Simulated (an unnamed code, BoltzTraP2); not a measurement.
**Carriers in RbCl**

Wanted: the gap, valleys, effective masses and constant-relaxation-time transport of RbCl.

Method: DFT LDA, scalar-relativistic, plane waves, PAW, in the unnamed code.

### 1. Set-up

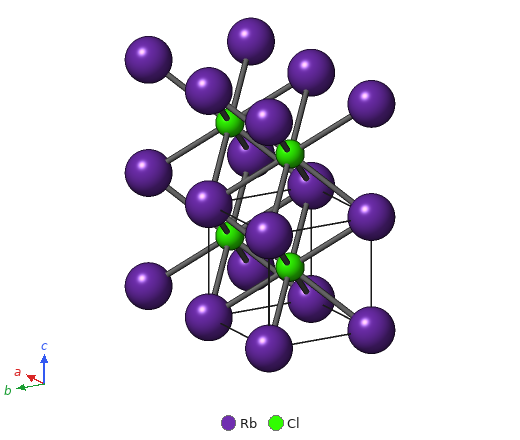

The starting structure, seen from a free direction (rubidium purple, chlorine green). 2×1×2 cells are drawn. Some periodic images of atoms are drawn too.

### 2. A first look on a coarse mesh

A coarse mesh with broad smearing shows cheaply whether there is a gap and how far the cell is from rest. The later settings follow from it.

File input.yaml:

```yaml
crystal:
  lattice:
    - [3.935971, 0.0, 0.0]
    - [0.0, 3.935971, 0.0]
    - [0.0, 0.0, 3.935971]
  atoms:
    - { symbol: Rb, position: [0.0, 0.0, 0.0] }
    - { symbol: Cl, position: [0.5, 0.5, 0.5] }
kpoints:
  mp_grid: { grid: [4, 4, 4] }
hamiltonian:
  xc: lda
scf:
  occupations: { method: gaussian, width: 0.1 }
output:
  forces: true
  stress: true
  eigenvalues: true
```

Command:

```sh
$ dft run input.yaml --threads 2 --pin off --max-ram 5120MiB --backend cpu --events-out ev --progress --plain --runs-dir out
```

Numbers of over 12 decimals in the logs are rounded to 6 here.

Output:

```text
Engine: dft, aarch64-unknown-linux-gnu
Pseudopotentials: kind: paw
Pseudopotential: Rb, paw, valence charge 9, recommended cutoff 420 eV (normal), Rb.paw
Pseudopotential: Cl, paw, valence charge 7, recommended cutoff 420 eV (normal), Cl.paw
Functional definition: SPW92
  exchange = slater_x
  correlation = pw_c
Crystal: 2 atoms, lattice volume = 60.976 Å³
Basis set: ecut = 420 eV, 1213 PW (Γ)
Bands: 12, of which v1, the nominal top of the filled ones, is band 8 counted from 1 (7 counted from 0)
Symmetry: 48 space group operations
Space group: Pm-3m (ITA 221), of the structure as read, at distance tolerance 3.9e-5 Å
k-points: 10 of 64
Non-local potential: Rb, projectors of the file, l = 0: 3, l = 1: 2, l = 2: 2
Non-local potential: Cl, projectors of the file, l = 0: 2, l = 1: 2, l = 2: 2
PAW form: soft (Blöchl's): semilocal exchange-correlation on the pseudo side does not see the compensation charge
PAW frozen core: Rb, regenerated for the run's functional, and the local potential with it (the file was generated under x = pbe(κ = 0.804, μ = 0.219515), c = pbe(β = 0.066725))
PAW frozen core: Cl, regenerated for the run's functional, and the local potential with it (the file was generated under x = pbe(κ = 0.804, μ = 0.219515), c = pbe(β = 0.066725))
PAW one-centre angular grid: Rb, 110 points (default); XC on 64 Gauss nodes
PAW one-centre angular grid: Cl, 110 points (default); XC on 64 Gauss nodes
Initial density: superposition of atomic densities (neutral atoms: chi_scale 0, normalization atom), corrected by the library's trained network
Initial wavefunctions: pseudopotential atomic-orbital guess
Functional: x = slater, c = lda
SCF iter   1: F=—  HF=-4218.702273 eV  |F-HF|=—  |Δ(HF+E_count)|=         —  Δρ=5.94e-3  dr2=2.29e-2  ethr=1.77e-3  ⟨swp⟩=7.7  Hψ=826  notcnv=0
preconditioner: auto → none  [insulator: Δε(μ)=4.383 eV  Ē_g=13.578 eV  σ=0.100 eV  W_gap=1.00  n_scr=6 (ndim 8)  ℏωp=17.8 eV  f_vac=0.000  D(μ)=0.00/eV (n_scr^D=0)  ε∞_Penn≈2.7]
SCF iter   2: F=—  HF=-4218.694966 eV  |F-HF|=—  |Δ(HF+E_count)|=   7.31e-3  Δρ=2.65e-3  dr2=2.05e-3  ethr=1.43e-4  ⟨swp⟩=2.2  Hψ=243  notcnv=0
SCF iter   3: F=—  HF=-4218.694518 eV  |F-HF|=—  |Δ(HF+E_count)|=   4.48e-4  Δρ=9.85e-4  dr2=3.57e-4  ethr=1.28e-5  ⟨swp⟩=2.3  Hψ=182  notcnv=0
SCF iter   4: F=—  HF=-4218.694435 eV  |F-HF|=—  |Δ(HF+E_count)|=   8.31e-5  Δρ=6.87e-5  dr2=3.10e-6  ethr=2.23e-6  ⟨swp⟩=2.0  Hψ=155  notcnv=0
SCF iter   5: F=—  HF=-4218.694428 eV  |F-HF|=—  |Δ(HF+E_count)|=   6.47e-6  Δρ=3.17e-5  dr2=1.01e-6  ethr=1.94e-8  ⟨swp⟩=2.0  Hψ=199  notcnv=0
SCF iter   6: F=-4218.694428 eV  HF=-4218.694428 eV  |F-HF|=8.15e-8  |Δ(HF+E_count)|=   3.14e-7  Δρ=1.01e-5  dr2=9.80e-8  ethr=6.25e-10  ⟨swp⟩=4.2  Hψ=620  notcnv=0
SCF 1 converged in 6 iterations: F = -4218.694428 eV  dr2 = 9.80e-8
  greatest PAW one-centre occupation: 0.973 electrons in one spin orbital (limit 2), on the Rb atom at site 0 (counted from 0), in its partial waves of l = 0
SCF converged after 6 iterations
Free energy (F): -4218.694428 eV
Harris-Foulkes:  -4218.694428 eV  (|F-HF|=8.15e-8)
Internal energy: -4218.694428 eV  (E = F + TS)
E sigma→0 (E₀):  -4218.694428 eV
Fermi energy:    4.608041 eV
--- Per-component energies (eV) ---
  E_band       = -91.085389
  E_kinetic    = 354.001318
  E_local      = -717.594008  (includes V_loc(G=0)·N_el)
  E_nonlocal   = 207.411001
  E_hartree    = 180.756321
  E_xc         = -235.376473
  E_vxc        = -258.367788  (∫ρ·V_xc dr)
  E_paw        = -3148.809624  (= ΣΔE_a)
  E_vpaw       = -38.052198  (= ΣTr[D̂ρ^β])
  E_aug_tail   = 0.000098  (compensation charges beyond the density's cutoff)
  E_ewald      = -859.544814
  E_core_change = 0.461751  (= ΣΔE_core)
  E_smearing   = -0.000000  (= −TS)
  E_closure    = -0.000000  (closes the sum)
  Σ components = -4218.694428   (vs F -4218.694428, Δ=0.00e0)
--- Forces (eV/Å), atoms counted from 1 ---
  atom   1  Rb     0.00000000     0.00000000     0.00000000
  atom   2  Cl     0.00000000     0.00000000    -0.00000000
  max |Σ_I F_I| component: 7.43e-30 eV/Å
--- Stress (GPa, compression-positive) ---
       -2.323357       0.000000       0.000000
       -0.000000      -2.323357       0.000000
        0.000000      -0.000000      -2.323357
  P = ⅓ Tr σ = -2.3234 GPa (-23.234 kbar)
--- Band table (eV; the first three rows and the last of 10) ---
  k-point 0: bands = [... 4 lower, -6.0455, 2.2497, 2.2497, 2.2497, 6.8680, 8.2704, 8.2704, 13.1717]
  k-point 1: bands = [... 4 lower, -6.0086, 1.3909, 2.1929, 2.1929, 8.2171, 8.7621, 9.4946, 12.8687]
  k-point 2: bands = [... 4 lower, -5.9710, 0.7383, 2.1327, 2.1327, 9.6314, 10.1526, 10.3119, 11.8145]
  k-point 9: bands = [... 4 lower, -6.3876, 1.0714, 1.0714, 1.0714, 11.6531, 11.6531, 11.6531, 11.8780]
```

It took 0.38 s on 2 threads of Arm Neoverse V2, shared host; peak memory 0.26 GiB.

The column dr2 measures how far the density is from self-consistency, as an energy; F and HF (Harris–Foulkes) agree once it is small.

A gap read on the k-mesh alone can miss the band edges.

Numbers from this step:

| Item | Value |
| --- | --- |
| free energy | -4218.6944 eV |
| pressure | -2.323 GPa |
| energy per atom | -2109.3472 eV |
| volume per atom | 30.49 Å³ |
| VBM k | 0, -0.5, -0.5 |
| CBM k | 0, 0, 0 |
| gap on the ground-state mesh | 4.522 eV |
| direct gap on the ground-state mesh | 4.618 eV |

The cell starts stretched (-2.3 GPa), and the mesh shows a gap of 4.52 eV.

### 3. Relaxing the structure

Band edges move by tens of meV for each per cent of volume, so cell and ions are relaxed before anything is read from the bands.

input.yaml, the sections that differ from step 2:

```yaml
kpoints:
  mp_grid: { grid: [6, 6, 6] }
scf:
  occupations: { method: gaussian, width: 0.02 }
relax:
  adjacent_minimum: "off"
  f_tol: 0.005
  max_steps: 80
  cell: { stress_tol: 0.05 }
# crystal, hamiltonian, output: as in step 2
```

Output:

```text
[...]
Crystal: 2 atoms, lattice volume = 60.976 Å³
Basis set: ecut = 420 eV, 1213 PW (Γ)
Bands: 12, of which v1, the nominal top of the filled ones, is band 8 counted from 1 (7 counted from 0)
Symmetry: 48 space group operations
[...]
k-points: 20 of 216
[...]
SCF iter   1: F=—  HF=-4218.703928 eV  |F-HF|=—  |Δ(HF+E_count)|=         —  Δρ=6.25e-3  dr2=2.74e-2  ethr=1.77e-3  ⟨swp⟩=8.4  Hψ=1720  notcnv=0
[...]
SCF iter   6: F=-4218.695969 eV  HF=-4218.695969 eV  |F-HF|=3.43e-10  |Δ(HF+E_count)|=   1.01e-8  Δρ=3.22e-6  dr2=1.62e-9  ethr=1.54e-10  ⟨swp⟩=2.9  Hψ=920  notcnv=0
SCF 1 converged in 6 iterations: F = -4218.695969 eV  dr2 = 1.62e-9
[...]
relax step   1: F+E_penalty+E_count = -4218.69596853 eV  Δ(F+E_penalty+E_count) = +0.000e0 eV  max|allowed force component| = 6.015e-30 eV/Å  Δτ_max = 0.0000 Å  P = -2.336 GPa  Ω = 60.976 Å³  (6 SCF iters, dr2 threshold 1.00e-7 eV, accepted)
Crystal: 2 atoms, lattice volume = 57.572 Å³
Basis set: ecut = 420 eV, 1141 PW (Γ)
[...]
iter 1 solved again at ethr=1.53e-5 eV; its pass at ethr=3.10e-3 eV (dr2=2.45e-3 eV) is discarded
[...]
SCF iter   5: F=-4218.736158 eV  HF=-4218.736158 eV  |F-HF|=7.88e-9  |Δ(HF+E_count)|=   4.26e-7  Δρ=7.39e-6  dr2=1.64e-8  ethr=1.25e-9  ⟨swp⟩=6.8  Hψ=1314  notcnv=0
SCF 2 converged in 5 iterations: F = -4218.736158 eV  dr2 = 1.64e-8
relax step   2: F+E_penalty+E_count = -4218.73615780 eV  Δ(F+E_penalty+E_count) = -4.019e-2 eV  max|allowed force component| = 1.054e-29 eV/Å  Δτ_max = 0.0000 Å  P = -1.380 GPa  Ω = 57.572 Å³  energy of the carried Pulay correction = +4.724e-5 eV  (5 SCF iters, dr2 threshold 2.00e-7 eV, accepted)
Crystal: 2 atoms, lattice volume = 53.282 Å³
Basis set: ecut = 420 eV, 1021 PW (Γ)
[...]
SCF iter   6: F=-4218.750104 eV  HF=-4218.750104 eV  |F-HF|=2.39e-9  |Δ(HF+E_count)|=   1.20e-7  Δρ=3.24e-6  dr2=4.80e-9  ethr=1.25e-9  ⟨swp⟩=5.5  Hψ=1184  notcnv=0
SCF 3 converged in 6 iterations: F = -4218.750104 eV  dr2 = 4.80e-9
relax step   3: F+E_penalty+E_count = -4218.75010353 eV  Δ(F+E_penalty+E_count) = -1.395e-2 eV  max|allowed force component| = 2.268e-30 eV/Å  Δτ_max = 0.0000 Å  P = +0.493 GPa  Ω = 53.282 Å³  energy of the carried Pulay correction = +1.108e-4 eV  (6 SCF iters, dr2 threshold 2.00e-7 eV, accepted)
[...]
relax step   4: F+E_penalty+E_count = -4218.75151748 eV  Δ(F+E_penalty+E_count) = -1.414e-3 eV  max|allowed force component| = 8.875e-31 eV/Å  Δτ_max = 0.0000 Å  P = +0.008 GPa  Ω = 54.211 Å³  energy of the carried Pulay correction = +9.662e-5 eV  (4 SCF iters, dr2 threshold 2.00e-7 eV, accepted)
[...]
SCF iter   5: F=-4218.751426 eV  HF=-4218.751426 eV  |F-HF|=0.00e0  |Δ(HF+E_count)|=  9.09e-13  Δρ=1.28e-7  dr2=2.72e-12  ethr=1.00e-12  ⟨swp⟩=6.1  Hψ=1045  notcnv=0
SCF 5 converged in 5 iterations: F = -4218.751426 eV  dr2 = 2.72e-12
relax step   5: F+E_penalty+E_count = -4218.75142555 eV  Δ(F+E_penalty+E_count) = +9.193e-5 eV  max|allowed force component| = 9.039e-31 eV/Å  Δτ_max = 0.0000 Å  P = +0.008 GPa  Ω = 54.211 Å³  stress off target by 7.74e-3 GPa  SCF on the basis re-selected at this cell (its energy is not comparable with the rows above)  (5 SCF iters)
basis re-selected at this cell: Δ(F+E_penalty+E_count) = +9.193e-5 eV, ΔP = -0.000 GPa vs the last step (what re-selecting the basis moved, of the pressure what is left beyond the Pulay correction that the steps carried, after the strain that the cell walked since its last selection, with what the two solves' SCF thresholds leave and, on support functions, any second-order correction that the steps lacked; it is no m [...]
SCF converged after 5 iterations
Free energy (F): -4218.751426 eV
[...]
Internal energy: -4218.751426 eV  (E = F + TS)
E sigma→0 (E₀):  -4218.751426 eV
Fermi energy:    5.924956 eV
[...]
--- Stress (GPa, compression-positive) ---
        0.007742       0.000000      -0.000000
        0.000000       0.007742       0.000000
       -0.000000       0.000000       0.007742
  P = ⅓ Tr σ = 0.0077 GPa (0.077 kbar)
--- Band table (eV; the first three rows and the last of 20) ---
  k-point 0: bands = [... 4 lower, -4.7975, 3.3015, 3.3015, 3.3015, 8.4765, 9.1777, 9.1777, 14.5799]
  k-point 1: bands = [... 4 lower, -4.7694, 2.7377, 3.2538, 3.2538, 9.2266, 9.4251, 9.9217, 14.4002]
  k-point 2: bands = [... 4 lower, -4.7122, 1.8569, 3.1542, 3.1542, 10.1132, 10.7764, 11.4639, 13.9687]
  k-point 19: bands = [... 4 lower, -5.2562, 1.8056, 1.8056, 1.8056, 13.2524, 13.2524, 13.2524, 13.5354]
--- Relaxed structure (4 steps of the walk, 4 accepted, 1 SCFs on fresh bases) ---
  F+E_penalty+E_count = -4218.75142555 eV   max|allowed force component| = 9.039e-31 eV/Å   (the final SCF, on the basis selected at the relaxed cell)
  cell:  # Å, volume = 54.2112 Å³
    - [3.784684, 0, 0]
    - [0, 3.784684, 0]
    - [0, 0, 3.784684]
  atoms:
    - { symbol: Rb, position: [0, 0, 0] }
    - { symbol: Cl, position: [0.5, 0.5, 0.5] }
```

Wall time 2.6 s (2 threads); peak memory 0.29 GiB.

The steps of the relaxation:

```tsv
step	energy less that of the first step (eV)	largest force component (eV/Å)	pressure (GPa)	volume (Å³)
1	0.0000	0.0000	-2.34	60.98
2	-0.0402	0.0000	-1.38	57.57
3	-0.0541	0.0000	0.49	53.28
4	-0.0555	0.0000	0.01	54.21
5*	-0.0555	0.0000	0.01	54.21
```

Relaxation steps marked * repeat the geometry before them on a plane-wave basis chosen anew for their cell, so energy and pressure can jump there.

Forces are held to the 48 operations that the run works with; a distortion that breaks them can't arise in this run.

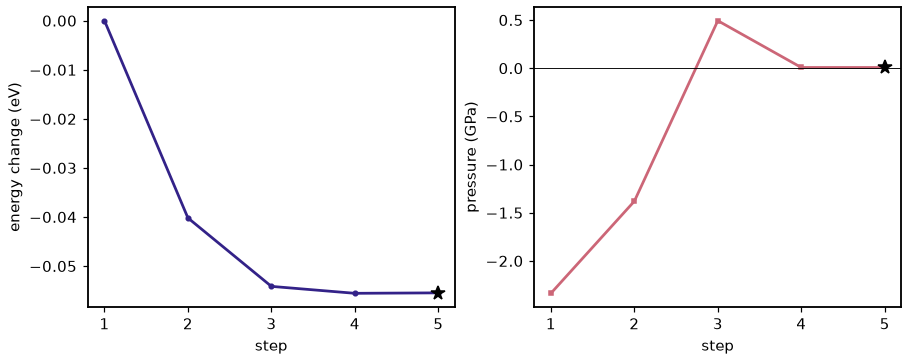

Energy and pressure along the relaxation. Stars mark steps on a basis chosen anew.

```tsv
conventional cell, symmetrised	before	after	change
a (Å)	3.936	3.785	-3.8 %
b (Å)	3.936	3.785	-3.8 %
c (Å)	3.936	3.785	-3.8 %
volume (Å³/atom)	30.49	27.11	-11.1 %
```

The relaxed structure:

```xyz
2
Lattice="3.7847 0.0000 0.0000 0.0000 3.7847 0.0000 0.0000 0.0000 3.7847" Properties=species:S:1:pos:R:3 pbc="T T T"
Rb    0.0000    0.0000    0.0000
Cl    1.8923    1.8923    1.8923
```

Numbers from this step:

| Quantity | Value |
| --- | --- |
| free energy | -4218.7514 eV |
| pressure | 0.007742 GPa |
| energy per atom | -2109.3757 eV |
| volume per atom | 27.11 Å³ |
| gap on the ground-state mesh | 5.103 eV |
| direct gap on the ground-state mesh | 5.175 eV |

The relaxation ends with a pressure of 0.01 GPa.

### 4. Relaxing the structure

This relaxation starts from the cell in which the run before ended, with a plane-wave basis chosen for that cell.

Edit input.yaml of step 3 so:

```diff
@@ -2,5 +2,5 @@
   lattice:
-    - [3.935971, 0.0, 0.0]
-    - [0.0, 3.935971, 0.0]
-    - [0.0, 0.0, 3.935971]
+    - [3.7846844794, 0.0, 0.0]
+    - [0.0, 3.7846844794, 0.0]
+    - [0.0, 0.0, 3.7846844794]
   atoms:
```

Output:

```text
[...]
Crystal: 2 atoms, lattice volume = 54.211 Å³
Basis set: ecut = 420 eV, 1021 PW (Γ)
Bands: 12, of which v1, the nominal top of the filled ones, is band 8 counted from 1 (7 counted from 0)
Symmetry: 48 space group operations
[...]
k-points: 20 of 216
[...]
k-point 19: bands = [... 4 lower, -5.2562, 1.8056, 1.8056, 1.8056, 13.2524, 13.2524, 13.2524, 13.5354]
--- Relaxed structure (1 steps of the walk, 1 accepted, 1 SCFs on fresh bases) ---
[...]
cell:  # Å, volume = 54.2112 Å³
    - [3.7846844794, 0.0, 0.0]
    - [0.0, 3.7846844794, 0.0]
    - [0.0, 0.0, 3.7846844794]
  atoms:
    - { symbol: Rb, position: [0.0, 0.0, 0.0] }
    - { symbol: Cl, position: [0.5, 0.5, 0.5] }
[key lines of the parts left out:]
SCF converged after 4 iterations
Free energy (F): -4218.751426 eV
Fermi energy:    5.924956 eV
P = ⅓ Tr σ = 0.0077 GPa (0.077 kbar)
```

Wall time 1.1 s (2 threads); peak memory 0.28 GiB; 1.9 s of CPU time.

Little changed from the start: no atom moved by 0.005 Å and no cell edge by 0.1 %.

Numbers from this step:

```yaml
pressure: 0.007741 GPa
```

### 5. Tight relaxation

The runs that follow take small differences, which need a base closer to rest than an ordinary relaxation gives.

input.yaml, the sections that differ from step 4:

```yaml
scf:
  occupations: { method: fixed }
relax:
  adjacent_minimum: "off"
  f_tol: 0.001
  max_steps: 60
  cell: { stress_tol: 0.01 }
# crystal, kpoints, hamiltonian, output: as in step 4
```

Output:

```text
[...]
Crystal: 2 atoms, lattice volume = 54.211 Å³
Basis set: ecut = 420 eV, 1021 PW (Γ)
Bands: 12, of which v1, the nominal top of the filled ones, is band 8 counted from 1 (7 counted from 0)
Symmetry: 48 space group operations
[...]
k-points: 20 of 216
[...]
k-point 19: bands = [... 4 lower, -5.2562, 1.8056, 1.8056, 1.8056, 13.2524, 13.2524, 13.2524, 13.5354]
--- Relaxed structure (1 steps of the walk, 1 accepted, 1 SCFs on fresh bases) ---
[...]
cell:  # Å, volume = 54.2112 Å³
    - [3.7846844794, 0.0, 0.0]
    - [0.0, 3.7846844794, 0.0]
    - [0.0, 0.0, 3.7846844794]
  atoms:
    - { symbol: Rb, position: [0.0, 0.0, 0.0] }
    - { symbol: Cl, position: [0.5, 0.5, 0.5] }
[key lines of the parts left out:]
SCF converged after 5 iterations
Free energy (F): -4218.751426 eV
Fermi energy:    3.373320 eV
P = ⅓ Tr σ = 0.0077 GPa (0.077 kbar)
```

Run time: 1 s. Hardware: 2 threads; peak memory 0.28 GiB; 1.8 s of CPU time.

Little changed from the start: no atom moved by 0.005 Å and no cell edge by 0.1 %.

### 6. Bands over the whole zone

A mesh of 18×18×18 points at fixed density shows where the extrema lie and feeds the interpolation.

input.yaml, the sections that differ from step 5:

```yaml
kpoints:
  mp_grid: { grid: [6, 6, 6] }
  band_path:
    path:
      - [[0.0, 0.0, 0.0], [0.0, 0.5, 0.0], [0.5, 0.5, 0.0], [0.0, 0.0, 0.0], [0.5, 0.5, 0.5], [0.0, 0.5, 0.0]]
      - [[0.5, 0.5, 0.5], [0.5, 0.5, 0.0]]
    npoints: 8
scf:
  occupations: { method: gaussian, width: 0.01 }
  n_extra_bands: 8
output:
  eigenvalues: true
  boltztrap: { nscf_kmesh: [18, 18, 18] }
checkpoint:
  read: start.run
  write: ck
  compress: false
  write_wavefunctions: false
  write_every: 100000
# crystal, hamiltonian: as in step 5
# relax: removed
```

Output:

```text
[...]
Crystal: 2 atoms, lattice volume = 54.211 Å³
Basis set: ecut = 420 eV, 1021 PW (Γ)
Bands: 16, of which v1, the nominal top of the filled ones, is band 8 counted from 1 (7 counted from 0)
Symmetry: 48 space group operations
[...]
k-points: 20 of 216
[...]
SCF iter   2: F=-4218.751426 eV  HF=-4218.751426 eV  |F-HF|=9.09e-13  |Δ(HF+E_count)|=   1.35e-7  Δρ=5.98e-8  dr2=1.49e-12  ethr=1.00e-12  ⟨swp⟩=4.8  Hψ=1122  notcnv=0
SCF 1 converged in 2 iterations: F = -4218.751426 eV  dr2 = 1.49e-12
[...]
NSCF: frozen V_eff on 50 k-points
[...]
SCF converged after 2 iterations
Free energy (F): -4218.751426 eV
[...]
Internal energy: -4218.751426 eV  (E = F + TS)
E sigma→0 (E₀):  -4218.751426 eV
Fermi energy:    5.924924 eV
[...]
--- Band table (eV; the first three rows and the last of 20) ---
  k-point 0: bands = [... 4 lower, -4.7975, 3.3015, 3.3015, 3.3015, 8.4765, 9.1777, 9.1777, 14.5799, ... 4 higher]
  k-point 1: bands = [... 4 lower, -4.7694, 2.7377, 3.2538, 3.2538, 9.2266, 9.4251, 9.9217, 14.4002, ... 4 higher]
  k-point 2: bands = [... 4 lower, -4.7122, 1.8569, 3.1542, 3.1542, 10.1132, 10.7764, 11.4639, 13.9687, ... 4 higher]
  k-point 19: bands = [... 4 lower, -5.2562, 1.8056, 1.8056, 1.8056, 13.2524, 13.2524, 13.2524, 13.5354, ... 4 higher]
```

The job ended after 3.4 s (2 threads; peak memory 0.32 GiB; 6.5 s of CPU time).

Electronic bands along the path, in eV, zero at the Fermi level of the run; v1 is the highest filled band, c1 the lowest empty one:

```tsv
point	v3	v2	v1	c1	c2	c3	c4
Γ	-2.62	-2.62	-2.62	2.55	3.25	3.25	8.65
X	-4.44	-2.82	-2.82	4.80	5.97	6.16	6.94
M	-3.48	-3.48	-2.55	3.39	4.24	6.21	6.21
Γ	-2.62	-2.62	-2.62	2.55	3.25	3.25	8.65
R	-4.12	-4.12	-4.12	7.33	7.33	7.33	7.61
X	-4.44	-2.82	-2.82	4.80	5.97	6.16	6.94
jump to R	-4.12	-4.12	-4.12	7.33	7.33	7.33	7.61
M	-3.48	-3.48	-2.55	3.39	4.24	6.21	6.21
```

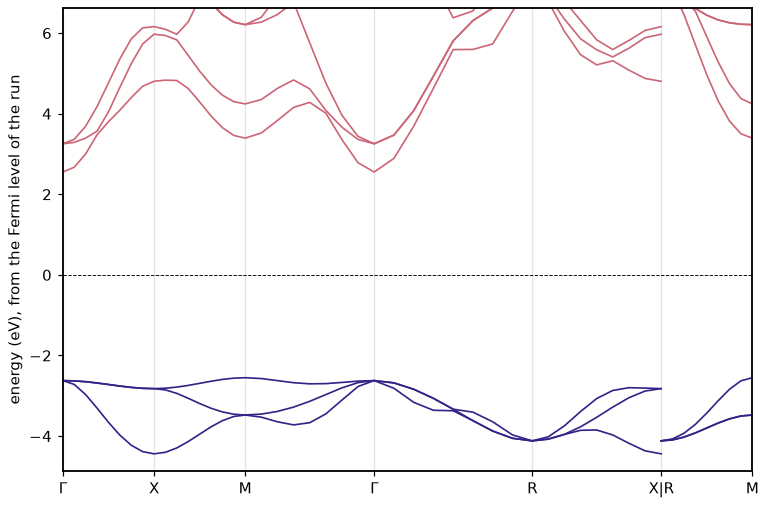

Electronic bands along the path; lines of filled and empty bands in two colours.

The path shows an indirect gap of 5.10 eV (valence top at M, conduction bottom at Γ). The least direct gap is 5.18 eV.

[end of part 1 of 2]

[Launcher and loader lines and one remark on files are left out of these logs.]

[Logs are printed without paths, hosts, clocks, repeated set-up lines and the standing remarks that a program may print on its own settings, such as how far it seeks lower states.]

[Hosts, paths, dates, database ids (printed as entryN), source tags and the programs' standing remarks are cut or masked in the printed files.]
